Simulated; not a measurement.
Run report: SiH₄, geometry relaxation

SiH₄, computed with RKS PBE0-D4/def2-TZVP.

Figures and captions count atoms from 1; the log counts them from 0 in places.

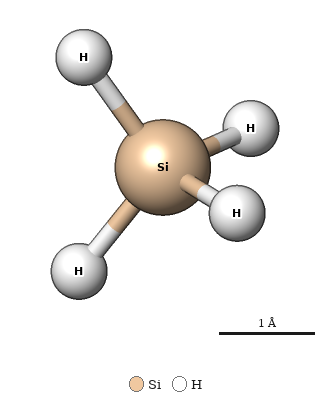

Fig. 1: The starting structure (ball-and-stick view, seen at a tilt). Bond lengths as drawn: H–Si 1.48 to 1.49 Å.

Input:
```yaml
crystal:
  periodic: [false, false, false]
  atoms:
    - {symbol: Si, position_ang: [1.335813, -1.809431, 1.049434]}
    - {symbol: H, position_ang: [1.528404, -0.350071, 1.244029]}
    - {symbol: H, position_ang: [2.616394, -2.516587, 1.305236]}
    - {symbol: H, position_ang: [0.295974, -2.305774, 1.984090]}
    - {symbol: H, position_ang: [0.907155, -2.064267, -0.350249]}
basis:
  gaussian: {orbitals: def2-TZVP}
hamiltonian: {xc: pbe0, dispersion: d4}
relax: {f_tol: 0.005, max_steps: 200}
```

Machine: 8 threads of Intel Xeon @ 2.50GHz, 31 GiB of memory available, shared host.

Launch command:
```bash
dft run in.yaml --threads 8 --pin off --events-out ev --progress --plain --max-ram 19148MiB
```

The program's output:
```
Functional definition: PBE0
  name "PBE0"
  cite "Adamo & Barone, J. Chem. Phys. 110, 6158 (1999) doi:10.1063/1.478522"
  cite "Perdew, Burke & Ernzerhof, Phys. Rev. Lett. 77, 3865 (1996) doi:10.1103/PhysRevLett.77.3865"
  parent pbe
  parameter a = 0.25
  parameter kappa = 0.804
  parameter beta = 0.06672455060314922
  exchange = (1 - a)*pbe_x(kappa = kappa, mu = beta*pi^2/3) + a*exact_x
  correlation = pbe_c(beta = beta)
444 factors; their error is unknown
mean field evaluation 1: about -7938.7878 eV, gradient 8.5e0 eV
mean field evaluation 2: about -7939.0062 eV, gradient 3.9e0 eV
mean field evaluation 4: about -7939.0510 eV, gradient 7.9e-2 eV
mean field evaluation 8: about -7939.0853 eV, gradient 4.3e-4 eV
mean field -7939.08528670 eV, -291.7560029811 hartree, gradient 8.0e-5 eV, S^2 0.000000; 0 other end points of the search recorded, 0 dependent functions left out
the calculation of the forces begins
reference -7939.08531300 eV, -291.7560039476 hartree; 9, 9 occupied and 52, 52 virtual orbitals, 444 factors
relax step   1: F+E_penalty+E_count = -7939.11986832 eV  Δ(F+E_penalty+E_count) = +0.000e0 eV  max|allowed force component| = 6.037e-2 eV/Å  Δτ_max = 0.0000 Å  (17 SCF iters, accepted)
these checks for a lower state are left out or cut short: starts, cluster_reference, orbital_swaps, neighbouring_geometries, increment
444 factors; their error is unknown
mean field evaluation 16: about -7939.0854 eV, gradient 2.0e-5 eV
mean field -7939.08539342 eV, -291.7560069028 hartree, gradient 2.0e-5 eV, S^2 0.000000; 0 other end points of the search recorded, 0 dependent functions left out
the calculation of the forces begins
reference -7939.08541972 eV, -291.7560078693 hartree; 9, 9 occupied and 52, 52 virtual orbitals, 444 factors
relax step   2: F+E_penalty+E_count = -7939.11997490 eV  Δ(F+E_penalty+E_count) = -1.066e-4 eV  max|allowed force component| = 6.976e-3 eV/Å  Δτ_max = 0.0034 Å  (17 SCF iters, accepted)
these checks for a lower state are left out or cut short: starts, cluster_reference, orbital_swaps, neighbouring_geometries, increment
444 factors; their error is unknown
mean field -7939.08540057 eV, -291.7560071657 hartree, gradient 2.8e-5 eV, S^2 0.000000; 0 other end points of the search recorded, 0 dependent functions left out
the calculation of the forces begins
reference -7939.08542687 eV, -291.7560081322 hartree; 9, 9 occupied and 52, 52 virtual orbitals, 444 factors
relax step   3: F+E_penalty+E_count = -7939.11998193 eV  Δ(F+E_penalty+E_count) = -7.037e-6 eV  max|allowed force component| = 7.493e-4 eV/Å  Δτ_max = 0.0009 Å  (14 SCF iters, accepted)
```

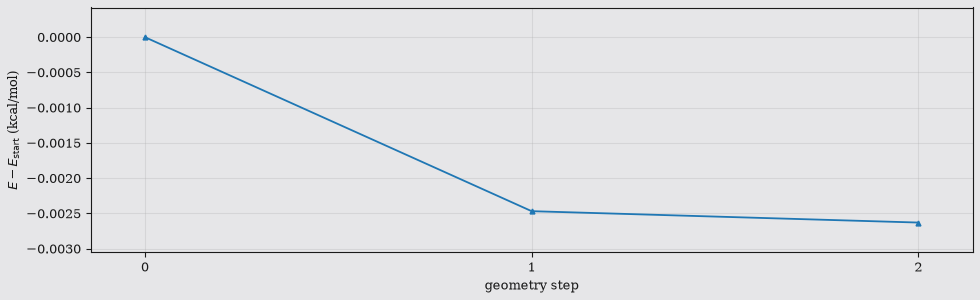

Fig. 2: Progress of the relaxation, step by step (the first geometry is step 0 here and step 1 in the log). No atom moves by more than 0.005 Å after the best rigid fit. After 2 geometry steps the energy has fallen by next to nothing (0.0 kcal/mol). The largest force component goes from 0.06 to 0.00075 eV/Å.

```
444 factors; their error is unknown
mean field -7939.08540057 eV, -291.7560071657 hartree, gradient 2.8e-5 eV, S^2 0.000000; 1 other end points of the search recorded, 0 dependent functions left out
the calculation of the forces begins
reference -7939.08542687 eV, -291.7560081322 hartree; 9, 9 occupied and 52, 52 virtual orbitals, 444 factors
Total energy: -7939.12000823 eV, -291.7572789737 hartree
Atom 0 at     1.336751    -1.809225     1.046499 Å, force     0.000010     0.000002    -0.000039 eV/Å
Atom 1 at     1.528099    -0.350508     1.246128 Å, force     0.000108     0.000749     0.000033 eV/Å
Atom 2 at     2.615936    -2.516396     1.307111 Å, force     0.000646    -0.000356     0.000067 eV/Å
Atom 3 at     0.297423    -2.304843     1.983763 Å, force    -0.000628    -0.000309     0.000536 eV/Å
Atom 4 at     0.905531    -2.065157    -0.350960 Å, force    -0.000136    -0.000086    -0.000596 eV/Å
Dipole moment:     0.000003     0.000000    -0.000009 e Å
```

Trajectory as extended XYZ (Å, eV, eV/Å), 3 frames, from step=1 to step=3:
```
5
Properties=species:S:1:pos:R:3:forces:R:3 step=1 energy=-7939.11987
Si    1.3358   -1.8094    1.0494    0.0221   0.0040  -0.0604
H     1.5284   -0.3501    1.2440   -0.0033  -0.0030   0.0135
H     2.6164   -2.5166    1.3052   -0.0076   0.0024   0.0121
H     0.2960   -2.3058    1.9841   -0.0083  -0.0026   0.0154
H     0.9072   -2.0643   -0.3502   -0.0030  -0.0007   0.0193
5
Properties=species:S:1:pos:R:3:forces:R:3 step=2 energy=-7939.11997
Si    1.3368   -1.8092    1.0461    0.0028   0.0004  -0.0049
H     1.5280   -0.3505    1.2467    0.0005  -0.0002  -0.0029
H     2.6159   -2.5164    1.3077   -0.0011   0.0009  -0.0031
H     0.2980   -2.3045    1.9835   -0.0062  -0.0032   0.0039
H     0.9050   -2.0655   -0.3515    0.0040   0.0022   0.0070
5
Properties=species:S:1:pos:R:3:forces:R:3 step=3 energy=-7939.11998
Si    1.3368   -1.8092    1.0465    0.0000   0.0000   0.0000
H     1.5281   -0.3505    1.2461    0.0001   0.0007   0.0000
H     2.6159   -2.5164    1.3071    0.0006  -0.0004   0.0001
H     0.2974   -2.3048    1.9838   -0.0006  -0.0003   0.0005
H     0.9055   -2.0652   -0.3510   -0.0001  -0.0001  -0.0006
```

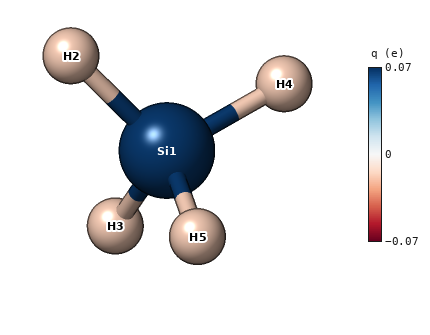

Fig. 3: Mulliken charges, as the colour of each atom (ball-and-stick view, seen at a tilt; atoms are numbered from 1 in the order of the input; Mulliken charges depend strongly on the basis). By element: Si +0.07 and H −0.02 e.

Results in brief:

```json
{"quantity": "outcome", "value": "converged"}
{"quantity": "total energy", "value": "−7939.1200 eV"}
{"quantity": "mean-field energy", "value": "−7939.0854 eV"}
{"quantity": "dispersion energy", "value": "−0.0346 eV"}
{"quantity": "SCF solution under orbital rotations", "value": "stable"}
{"quantity": "largest force (length of the vector) at the end", "value": "0.001 eV/Å"}
{"quantity": "dipole moment", "value": "0.00 D"}
{"quantity": "wall time", "value": "0.75 s (CPU time 3.5 s)"}
{"quantity": "peak memory", "value": "0.6 GiB"}
```
